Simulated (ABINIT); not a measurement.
# CsI (Pm-3m): G0W0 with ABINIT, start to end, part 2 of 2

Wanted: ground state, empty states, screening and self-energy for CsI (Pm-3m).

ABINIT 10.8.3; PBE and many-body steps on it, plane waves. Known limits of the many-body steps: not at the basis limit; screening head approximate; coarse k mesh.

So far. Step 2 (Ground state): The gap is direct, at Γ. Step 3 (Bands along the symmetry lines): The gap is 3.638 eV, as in the run before at this level.

## Step 4: Empty states on the mesh, 2×2×2 mesh, 118 bands

Level of this step: DFT, PBE with spin-orbit coupling, plane waves, norm-conserving pseudopotentials (ABINIT).

The sums over transitions need many empty states on a uniform mesh; this step solves for them.

The input, run.abi:

```
acell 3*1.0 Angstrom
rprim 
  4.566700000000 0.000000000000 0.000000000000
  0.000000000000 4.566700000000 0.000000000000
  0.000000000000 0.000000000000 4.566700000000
ntypat 2
znucl 55 53
natom 2
typat 1 2
xred 
  0.000000000000 0.000000000000 0.000000000000
  0.500000000000 0.500000000000 0.500000000000
pp_dirpath "pseudos"
pseudos "Cs.upf, I.upf"
ecut 31
nspinor 2
ngkpt 2 2 2
nshiftk 1
shiftk 0 0 0
kptopt 1
chksymbreak 0
iscf -2
irdden 1
istwfk *1
nband 118
nbdbuf 10
tolwfr 1e-09
nstep 60
prtvol 0
indata_prefix "in"
outdata_prefix "out"
tmpdata_prefix "tmp"
```

Command:

```bash
OMP_NUM_THREADS=1 mpirun -n 4 abinit run.abi > log
```

Numbers of over 12 decimals in the logs are rounded to 6 here.

The log of the run:

```text
.Version 10.8.3 of ABINIT. v10.8.2 released Aug 2026.

 Symmetries : space group Pm -3 m (#221); Bravais cP (primitive cubic)
[... echo of the input left out ...]
== DATASET  1 ==================================================================
-   mpi_nproc: 4, omp_nthreads: 1 (-1 if OMP is not activated)

--- !DatasetInfo
iteration_state: {dtset: 1, }
dimensions: {natom: 2, nkpt: 4, mband: 118, nsppol: 1, nspinor: 2, nspden: 1, mpw: 5400, }
cutoff_energies: {ecut:  31.0, pawecutdg:  -1.0, }
electrons: {nelect:   1.60000000E+01, charge:   0.00000000E+00, occopt:   1.00000000E+00, tsmear:   1.00000000E-02, }

 Real(R)+Recip(G) space primitive vectors, cartesian coordinates (Bohr,Bohr^-1):
 R(1)=  8.6298123  0.0000000  0.0000000  G(1)=  0.1158774  0.0000000  0.0000000
 R(2)=  0.0000000  8.6298123  0.0000000  G(2)=  0.0000000  0.1158774  0.0000000
 R(3)=  0.0000000  0.0000000  8.6298123  G(3)=  0.0000000  0.0000000  0.1158774
 Unit cell volume ucvol=  6.4269371E+02 bohr^3
 Angles (23,13,12)=  9.00000000E+01  9.00000000E+01  9.00000000E+01 degrees

 getcut: wavevector=  0.0000  0.0000  0.0000  ngfft=  45  45  45
         ecut(hartree)=     31.000   => boxcut(ratio)=   2.03425

--- Pseudopotential description ------------------------------------------------
- Cs Generated using ONCVPSP code by D. R. Hamann
- 55.00000   9.00000  180418                  znucl, zion, pspdat
12 -101130 3 -1 2414                          pspcod,pspxc,lmax,lloc,mmax
     nproj     2     4     4     2
     spin-orbit psp
        nprojso     4     4     4
  pspatm : epsatm=   22.81320947
         --- l  ekb(1:nproj) -->
             0    0.755064    6.175688
             1    6.245935    0.791463    0.024011    0.000130
             2    3.752012    0.910315    0.004014    0.000066
             3   -9.261955   -2.551545
  spin-orbit 1   -0.603740    0.408837    0.110243   -0.002269
  spin-orbit 2    0.149627   -0.067521    0.022360   -0.001784
  spin-orbit 3    0.009363    0.004775   -0.000201   -0.000044
 pspatm: atomic psp has been read  and splines computed

- I Generated using ONCVPSP code by D. R. Hamann
- 53.00000   7.00000  180423                  znucl, zion, pspdat
12 -101130 2 -1 1210                          pspcod,pspxc,lmax,lloc,mmax
     nproj     2     4     4     0
     spin-orbit psp
        nprojso     4     4     0
  pspatm : epsatm=   19.15675463
         --- l  ekb(1:nproj) -->
             0    0.912828    5.952026
             1    3.997763    0.747877    0.008227    0.000022
             2    4.180861    0.714097    0.003511    0.000039
  spin-orbit 1   -0.419626    0.211238    0.050102   -0.000483
  spin-orbit 2    0.305294   -0.042129    0.013865   -0.001013
 pspatm: atomic psp has been read  and splines computed

--------------------------------------------------------------------------------

================================================================================
 prteigrs : about to open file out_EIG
 Non-SCF case, kpt    1 (  0.00000  0.00000  0.00000), residuals and eigenvalues=
  2.76E-10  4.26E-10  2.98E-10  9.30E-10  2.71E-10  6.57E-10  3.05E-10  3.27E-10
  5.73E-10  6.80E-10  3.36E-10  6.73E-10  2.85E-10  4.02E-10  6.00E-10  9.22E-10
  2.86E-10  4.07E-10  2.40E-10  3.94E-10  6.38E-10  9.04E-10  3.69E-10  5.35E-10
[...]
6.73E-09  2.21E-08  5.35E-08  1.13E-07  8.33E-10  1.16E-09
 -6.9703E-01 -6.9703E-01 -3.4006E-01 -3.4006E-01 -2.5095E-01 -2.5095E-01
 -1.9076E-01 -1.9076E-01 -1.9076E-01 -1.9076E-01  2.0918E-02  2.0918E-02
[...]
1.2199E+00  1.2199E+00  1.2200E+00  1.2200E+00  1.2200E+00  1.2200E+00
  1.2255E+00  1.2255E+00  1.2445E+00  1.2445E+00
 prteigrs : prtvol=0 or 1, do not print more k-points.

--- !ResultsGS
iteration_state: {dtset: 1, }
comment   : Summary of ground state results
lattice_vectors:
- [  8.6298123,   0.0000000,   0.0000000, ]
- [  0.0000000,   8.6298123,   0.0000000, ]
- [  0.0000000,   0.0000000,   8.6298123, ]
lattice_lengths: [   8.62981,    8.62981,    8.62981, ]
lattice_angles: [ 90.000,  90.000,  90.000, ] # degrees, (23, 13, 12)
lattice_volume:   6.4269371E+02
convergence: {deltae:  0.000E+00, res2:  0.000E+00, residm:  9.979E-10, diffor:  0.000E+00, }
etotal    :  -3.64503516E+01
entropy   :   0.00000000E+00
fermie    :   5.97776209E-02
cartesian_stress_tensor: null
pressure_GPa: null
xred      :
- [  0.0000E+00,   0.0000E+00,   0.0000E+00, Cs]
- [  5.0000E-01,   5.0000E-01,   5.0000E-01,  I]
cartesian_forces: null
force_length_stats: {min: null, max: null, mean: null, }

 Integrated electronic density in atomic spheres:
 ------------------------------------------------
 Atom  Sphere_radius  Integrated_density
    1        2.00000          4.46341860
    2        2.00000          2.89677651
================================================================================

 ----iterations are completed or convergence reached----

 Mean square residual over all n,k,spin=   56.236E-11; max=  99.790E-11
 reduced coordinates (array xred) for    2 atoms
       0.000000000000      0.000000000000      0.000000000000
       0.500000000000      0.500000000000      0.500000000000

 cartesian coordinates (angstrom) at end:
    1      0.000000     0.000000     0.000000
    2      2.283350     2.283350     2.283350
 length scales=  1.889726125908  1.889726125908  1.889726125908 bohr
              =  1.000000000000  1.000000000000  1.000000000000 angstroms
 prteigrs : about to open file out_EIG
 Eigenvalues (hartree) for nkpt=   4  k points:
 kpt#   1, nband=118, wtk=  0.12500, kpt=  0.0000  0.0000  0.0000 (reduced coord)
[...]
1.16114    1.16114    1.16144    1.16144    1.16144    1.16144    1.20768    1.20768
   1.20855    1.20855    1.21988    1.21988    1.21988    1.21988    1.22003    1.22003
   1.22003    1.22003    1.22547    1.22547    1.24448    1.24448
 prteigrs : prtvol=0 or 1, do not print more k-points.

== END DATASET(S) ==============================================================
================================================================================

 -outvars: echo values of variables after computation  --------
            nband         118
             nkpt           4
          spgroup         221
 [... the other variables as echoed above ...]

 Calculation completed.
```

Wall time 70 s (4 MPI ranks of Arm Neoverse V2, shared host); peak memory 0.41 GiB; 4.7 min of CPU time.

This step gave:

```
gap                                                           : 3.638 eV
k of the valence top                                          : 0, 0, 0
k of the conduction bottom                                    : 0, 0, 0
least direct gap                                              : 3.638 eV
k points computed                                             : 4
lowest point of the top converged band, above the valence top : 29.52 eV
```

On this mesh the gap is 3.638 eV.

## Step 5: Screening, 2×2×2 mesh, 108 bands, screening to 98 eV

The RPA dielectric matrix is built and inverted for each q.

This step: RPA screening on PBE with spin-orbit coupling, plane waves, norm-conserving pseudopotentials.

run.abi, as its differences from that of step 4:

```diff
@@ -21,10 +21,11 @@
 chksymbreak 0
-iscf -2
-irdden 1
 istwfk *1
-nband 118
-nbdbuf 10
-tolwfr 1e-09
-nstep 60
-prtvol 0
+occopt 1
+irdwfk 1
+optdriver 3
+nband 108
+ecuteps 3.6
+inclvkb 0
+awtr 1
+symchi 1
 indata_prefix "in"
```

The log of the run:

```text
.Version 10.8.3 of ABINIT. v10.8.2 released Aug 2026.

 Symmetries : space group Pm -3 m (#221); Bravais cP (primitive cubic)
[... echo of the input left out ...]
== DATASET  1 ==================================================================
-   mpi_nproc: 4, omp_nthreads: 1 (-1 if OMP is not activated)

--- !DatasetInfo
iteration_state: {dtset: 1, }
dimensions: {natom: 2, nkpt: 4, mband: 108, nsppol: 1, nspinor: 2, nspden: 1, mpw: 5400, }
cutoff_energies: {ecut:  31.0, pawecutdg:  -1.0, }
electrons: {nelect:   1.60000000E+01, charge:   0.00000000E+00, occopt:   1.00000000E+00, tsmear:   1.00000000E-02, }

 SCREENING: Calculation of the susceptibility and dielectric matrices

 Based on a program developped by R.W. Godby, V. Olevano, G. Onida, and L. Reining.
 Incorporated in ABINIT by V. Olevano, G.-M. Rignanese, and M. Torrent.
.Using double precision arithmetic ; gwpc =  8

[... cell and pseudopotentials left out ...]
--------------------------------------------------------------------------------

 ==== K-mesh for the wavefunctions ====
 Number of points in the irreducible wedge :     4
[... list of points left out ...]
 Together with 48 symmetry operations and time-reversal symmetry
 yields     8 points in the full Brillouin Zone.

 ==== Q-mesh for the screening function ====
 Number of points in the irreducible wedge :     4
[... list of points left out ...]
 Together with 48 symmetry operations and time-reversal symmetry
 yields     8 points in the full Brillouin Zone.

 setmesh: FFT mesh size selected  =    30x   30x   30
          total number of points  =        27000

 vcoul_init : cutoff-mode = AUXILIARY_FUNCTION
 q-points for optical limit:   1
     1)      0.000010    0.000020    0.000030

- screening: taking advantage of time-reversal symmetry
- Maximum band index for partially occupied states nbvw = 16
- Remaining bands to be divided among processors   nbcw = 92
- Number of bands treated by each node ~23

 Number of electrons calculated from density =   16.0000; Expected =   16.0000
 average of density, n =  0.024895
 r_s =    2.1245
 omega_plasma =   15.2200 [eV]

 calculating chi0 at frequencies [eV] :
  1    0.000000E+00    0.000000E+00
  2    0.000000E+00    1.521996E+01

--------------------------------------------------------------------------------
  q-point number  1        q = ( 0.000000, 0.000000, 0.000000) [r.l.u.]
--------------------------------------------------------------------------------
[... chi0 elements left out ...]
 For q-point:  0.000010 0.000020 0.000030
  dielectric constant =   3.5029
  dielectric constant without local fields =   4.1403

  Average fulfillment of the sum rule on Im[epsilon] for q-point    1 :     68.93  [%]
[... wings left out ...]
  q-point number  2        q = ( 0.500000, 0.000000, 0.000000) [r.l.u.]
--------------------------------------------------------------------------------
[... chi0 elements left out ...]
  Average fulfillment of the sum rule on Im[epsilon] for q-point    2 :     83.85  [%]

 [... 2 further q-points ...]
```

Wall time 8.9 s (4 MPI ranks); peak memory 0.93 GiB; 35 s of CPU time.

This step gave:

* ε∞ with local fields, on this mesh, along the program's q direction: 3.503
* the same without local fields: 4.140
* plasma frequency: 15.22 eV
* plane waves in the screening matrix: 203

Local fields lower ε∞ by 15 %. On a Γ-centred mesh this coarse the value itself is usually too large, while a short band sum pulls it down.

## Step 6: Self-energy, 2×2×2 mesh, 108 bands, screening to 98 eV

The self-energy is evaluated for the states that the input lists, and the levels follow from it, in one-shot runs by the linearised quasiparticle equation.

This step: G0W0 on PBE with spin-orbit coupling, plane waves, norm-conserving pseudopotentials.

run.abi, as its differences from that of step 5:

```diff
@@ -24,8 +24,15 @@
 irdwfk 1
-optdriver 3
+optdriver 4
 nband 108
+gwcalctyp 0
+ecutsigx 31
+symsigma 0
+nkptgw 1
+kptgw 
+  0.0000000000 0.0000000000 0.0000000000
+bdgw 
+  13 22
 ecuteps 3.6
-inclvkb 0
-awtr 1
-symchi 1
+irdscr 1
+ppmodel 1
 indata_prefix "in"
```

The log of the run:

```text
.Version 10.8.3 of ABINIT. v10.8.2 released Aug 2026.

 Symmetries : space group Pm -3 m (#221); Bravais cP (primitive cubic)
[... echo of the input left out ...]
== DATASET  1 ==================================================================
-   mpi_nproc: 4, omp_nthreads: 1 (-1 if OMP is not activated)

--- !DatasetInfo
iteration_state: {dtset: 1, }
dimensions: {natom: 2, nkpt: 4, mband: 108, nsppol: 1, nspinor: 2, nspden: 1, mpw: 5400, }
cutoff_energies: {ecut:  31.0, pawecutdg:  -1.0, }
electrons: {nelect:   1.60000000E+01, charge:   0.00000000E+00, occopt:   1.00000000E+00, tsmear:   1.00000000E-02, }

 SIGMA: Calculation of the GW corrections

 Based on a program developped by R.W. Godby, V. Olevano, G. Onida, and L. Reining.
 Incorporated in ABINIT by V. Olevano, G.-M. Rignanese, and M. Torrent.
.Using double precision arithmetic ; gwpc =  8

[... cell and pseudopotentials left out ...]
--------------------------------------------------------------------------------

 ==== K-mesh for the wavefunctions ====
 Number of points in the irreducible wedge :     4
[... list of points left out ...]
 Together with 48 symmetry operations and time-reversal symmetry
 yields     8 points in the full Brillouin Zone.

 ==== Q-mesh for screening function ====
 Number of points in the irreducible wedge :     4
[... list of points left out ...]
 Together with 48 symmetry operations and time-reversal symmetry
 yields     8 points in the full Brillouin Zone.

 vcoul_init : cutoff-mode = AUXILIARY_FUNCTION
 q-points for optical limit:   1
     1)      0.000010    0.000020    0.000030
 setmesh: FFT mesh size selected  =    45x   45x   45
          total number of points  =        91125

 Number of electrons calculated from density =   16.0000; Expected =   16.0000
 average of density, n =  0.024895
 r_s =    2.1245
 omega_plasma =   15.2200 [eV]

 === KS Band Gaps ===
  >>>> For spin  1
   Minimum direct gap =   3.6383 [eV], located at k-point      :   0.0000  0.0000  0.0000
   Fundamental gap    =   3.6383 [eV], Top of valence bands at :   0.0000  0.0000  0.0000
                                       Bottom of conduction at :   0.0000  0.0000  0.0000
 SIGMA fundamental parameters:
 PLASMON POLE MODEL  1
 number of plane-waves for SigmaX                 5257
 number of plane-waves for SigmaC and W            203
 number of plane-waves for wavefunctions          5257
 number of bands                                   108
 number of independent spin polarizations            1
 number of spinorial components                      2
 number of k-points in IBZ                           4
 number of q-points in IBZ                           4
 number of symmetry operations                      48
 number of k-points in BZ                            8
 number of q-points in BZ                            8
 number of frequencies for dSigma/dE                 9
 frequency step for dSigma/dE [eV]                0.25
 number of omega for Sigma on real axis              0
 max omega for Sigma on real axis  [eV]           0.00
 zcut for avoiding poles [eV]                     0.10

 EPSILON^-1 parameters (SCR file):
 dimension of the eps^-1 matrix on file            203
 dimension of the eps^-1 matrix used               203
 number of plane-waves for wavefunctions          5257
 number of bands                                   108
 number of q-points in IBZ                           4
 number of frequencies                               2
 number of real frequencies                          1
 number of imag frequencies                          1

 matrix elements of self-energy operator (all in [eV])

 Perturbative Calculation

--- !SelfEnergy_ee
iteration_state: {dtset: 1, }
kpoint     : [   0.000,    0.000,    0.000, ]
spin       : 1
KS_gap     :    3.638
QP_gap     :    5.164
Delta_QP_KS:    1.526
data: !SigmaeeData |
     Band     E0 <VxcDFT>   SigX SigC(E0)      Z dSigC/dE  Sig(E)    E-E0       E
       13   1.627 -11.119 -13.980   1.974   0.805  -0.242 -11.833  -0.714   0.912
       14   1.627 -11.119 -13.965   1.973   0.805  -0.242 -11.821  -0.703   0.924
       15   1.627 -11.119 -14.009   1.982   0.805  -0.242 -11.849  -0.731   0.896
       16   1.627 -11.119 -13.981   1.976   0.805  -0.242 -11.832  -0.713   0.914
       17   5.265  -6.817  -2.885  -2.962   0.838  -0.193  -6.004   0.813   6.078
       18   5.265  -6.817  -2.885  -2.962   0.838  -0.193  -6.004   0.813   6.078
       19   5.569  -6.872  -3.052  -2.848   0.834  -0.200  -6.062   0.810   6.379
       20   5.569  -6.872  -3.052  -2.849   0.834  -0.199  -6.062   0.810   6.379
       21   5.569  -6.872  -3.052  -2.849   0.834  -0.199  -6.062   0.810   6.379
       22   5.569  -6.872  -3.052  -2.848   0.834  -0.199  -6.062   0.810   6.379

== END DATASET(S) ==============================================================
================================================================================

 -outvars: echo values of variables after computation  --------
           etotal      0.0000000000E+00
            nband         108
             nkpt           4
          spgroup         221
 [... the other variables as echoed above ...]

 Calculation completed.
```

The job ended after 12 s (4 MPI ranks; peak memory 0.96 GiB; 47 s of CPU time).

This step gave:

```
G0W0 gap on the points computed              : 5.154 eV
starting gap on the mesh                     : 3.638 eV
k of the valence top                         : 0, 0, 0
k of the conduction bottom                   : 0, 0, 0
Z at the valence top                         : 0.805
Z at the conduction bottom                   : 0.838
least direct G0W0 gap on the computed points : 5.154 eV
```

The gap on the mesh goes from 3.64 eV to 5.15 eV, a correction of +1.52 eV.

Limits: finite bands, cutoff and mesh; screening head approximate; coarse k mesh. v1 is the top filled band, c1 the lowest empty one. The levels before and after the correction (eV, zero at the valence-band top of each column):

```tsv
	conduction bottom	valence top
Kohn-Sham	3.64	0.00
G0W0	5.15	0.00
```

```tsv
	level	energy (eV)
Kohn-Sham	Γ v4	0.000
Kohn-Sham	Γ v3	0.000
Kohn-Sham	Γ v2	0.000
Kohn-Sham	Γ v1	0.000
Kohn-Sham	Γ c1-c2	3.638
Kohn-Sham	Γ c3-c6	3.942
G0W0	Γ v4	-0.012
G0W0	Γ v3	0.000
G0W0	Γ v2	-0.028
G0W0	Γ v1	-0.010
G0W0	Γ c1-c2	5.154
G0W0	Γ c3-c6	5.455
```

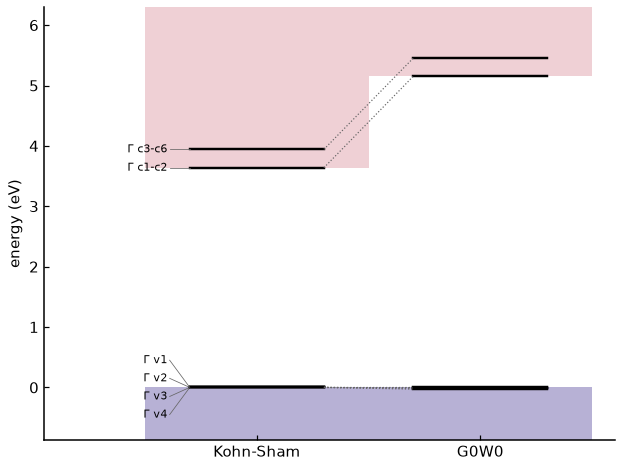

Levels before and after the correction. Shaded: valence and conduction bands.

## Step 7: Where the time went

Times are wall times on 4 MPI ranks of Arm Neoverse V2, shared host, good to a factor of about two.

```tsv
step	time	share	memory (GiB)
ground state	46 s	21 %	0.39
bands along the symmetry lines	82 s	38 %	0.41
empty states on the mesh	70 s	32 %	0.41
screening	8.9 s	4 %	0.93
self-energy	12 s	5 %	0.96
```

## Step 8: What came out

| Item | Value |
| --- | --- |
| PBE gap | 3.64 eV, direct |
| G0W0 gap on the mesh | 5.15 eV |
| GW settings | 2×2×2 mesh, 108 bands, screening to 98 eV, Godby-Needs plasmon pole |
| known limits | not at the basis limit; screening head approximate; coarse k mesh |

**Reading.** G0W0 moves the gap on the mesh from 3.64 eV to 5.15 eV (+1.52 eV), with Z of 0.81 and 0.84 at the edges. Local fields lower the RPA ε∞ on this mesh from 4.14 to 3.50; a Γ-centred mesh this coarse tends to raise both, most where the direct gap is narrow, while a short band sum lowers them. Only 1 of the mesh's irreducible points was corrected, so a valley elsewhere could overtake. Bands and cutoff are finite, so the gap is not at the basis limit. The miss can reach some tenths of an eV and take either sign; the mesh is an error of its own. In the G0W0 run levels were corrected at 1 k point alone, so a gap called «on the mesh» is the least over those, and an edge elsewhere would be missed. The 2×2×2 mesh is coarse for this cell, which bears on the long-range parts of exchange and screening. The long-wavelength limit of the screening leaves out the non-local commutator, which shifts ε∞.

[Paths, hosts, dates, memory and timing lines, banners, echoed tables and standing remarks are left out of the program output.]

[Logs are printed without paths, hosts, clocks, repeated set-up lines and the standing remarks that a program may print on its own settings, such as how far it seeks lower states.]

[Runs of the session that timed out or met a known fault of the program may be left out.]

[Hosts, paths, dates, database ids (printed as entryN), source tags and the programs' standing remarks are cut or masked in the printed files.]

[G0W0 gaps are taken among the corrected bands and points alone; a level outside them can change the order at an edge.]

[Where the unnamed code stands beside ABINIT at settings called matched, ABINIT's density can come from a denser mesh and the files from another edition; pairs whose starting gaps differed by over 0.03 eV were left out, so agreement reads better than it is.]
